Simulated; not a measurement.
Single-point calculation, with input and output: C$_{2}$H$_{4}$FSi (charge +1)

The run: single-point calculation of C$_{2}$H$_{4}$FSi, charge +1. Method and program: RKS PBE0-D4/def2-TZVPP.

The geometry comes from this level: PBE0-D4/def2-TZVP.

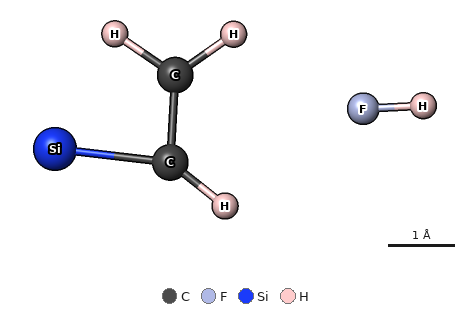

The input geometry (ball-and-stick view, seen on its broad side).

### The input
```yaml
crystal:
  periodic: [false, false, false]
  atoms:
    - {symbol: C, position_ang: [-0.222117, 0.878813, 0.234635]}
    - {symbol: C, position_ang: [0.370497, 0.023004, 1.081083]}
    - {symbol: F, position_ang: [-0.068181, -1.420263, -1.592748]}
    - {symbol: Si, position_ang: [0.323478, 1.358654, 2.265979]}
    - {symbol: H, position_ang: [-0.478241, 1.933265, 0.545282]}
    - {symbol: H, position_ang: [-0.520990, 0.697590, -0.797661]}
    - {symbol: H, position_ang: [-0.112335, -2.012013, -2.301457]}
    - {symbol: H, position_ang: [0.643984, -0.996984, 0.854316]}
basis:
  gaussian: {orbitals: def2-TZVPP}
total_charge: 1
hamiltonian: {xc: pbe0, dispersion: d4}
output: {orbitals: {seedname: orbitals}}
```

Run on 2 threads of Intel Xeon @ 2.50GHz, 11 GiB of memory available, shared host.

Run as:
```bash
dft run in.yaml --threads 2 --pin off --events-out ev --progress --plain --max-ram 4352MiB
```

### The program's output
```
Functional definition: PBE0
  name "PBE0"
  cite "Adamo & Barone, J. Chem. Phys. 110, 6158 (1999) doi:10.1063/1.478522"
  cite "Perdew, Burke & Ernzerhof, Phys. Rev. Lett. 77, 3865 (1996) doi:10.1103/PhysRevLett.77.3865"
  parent pbe
  parameter a = 0.25
  parameter kappa = 0.804
  parameter beta = 0.06672455060314922
  exchange = (1 - a)*pbe_x(kappa = kappa, mu = beta*pi^2/3) + a*exact_x
  correlation = pbe_c(beta = beta)
1043 factors; their error is unknown
mean field evaluation 1: about -12700.7374 eV, gradient 9.2e1 eV
mean field evaluation 2: about -12622.0407 eV, gradient 1.9e2 eV
mean field evaluation 4: about -12717.2890 eV, gradient 1.1e1 eV
mean field evaluation 8: about -12717.5947 eV, gradient 1.6e-1 eV
mean field evaluation 16: about -12717.6241 eV, gradient 3.5e-4 eV
mean field -12717.62407915 eV, -467.3640645934 hartree, gradient 5.9e-5 eV, S^2 0.000000; 0 other end points of the search recorded, 0 dependent functions left out
reference -12717.62410660 eV, -467.3640656022 hartree; 19, 19 occupied and 172, 172 virtual orbitals, 1043 factors
Total energy: -12717.71642138 eV, -467.3674581079 hartree
```

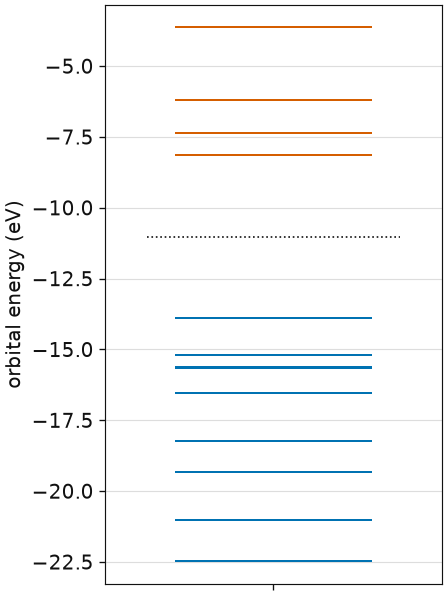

Orbital energies near the frontier; the dotted line parts filled from empty levels, and levels within 0.02 eV of each other stand side by side. Highest filled −13.90 eV, lowest empty −8.15 eV, 5.75 eV apart.

### Results in brief

```tsv
quantity	value
outcome	converged
total energy	−12717.7164 eV
mean-field energy	−12717.6241 eV
dispersion energy	−0.0923 eV
SCF solution under orbital rotations	stable
HOMO	−13.90 eV
LUMO	−8.15 eV
wall time	3.9 s (CPU time 7.3 s)
peak memory	0.4 GiB
```
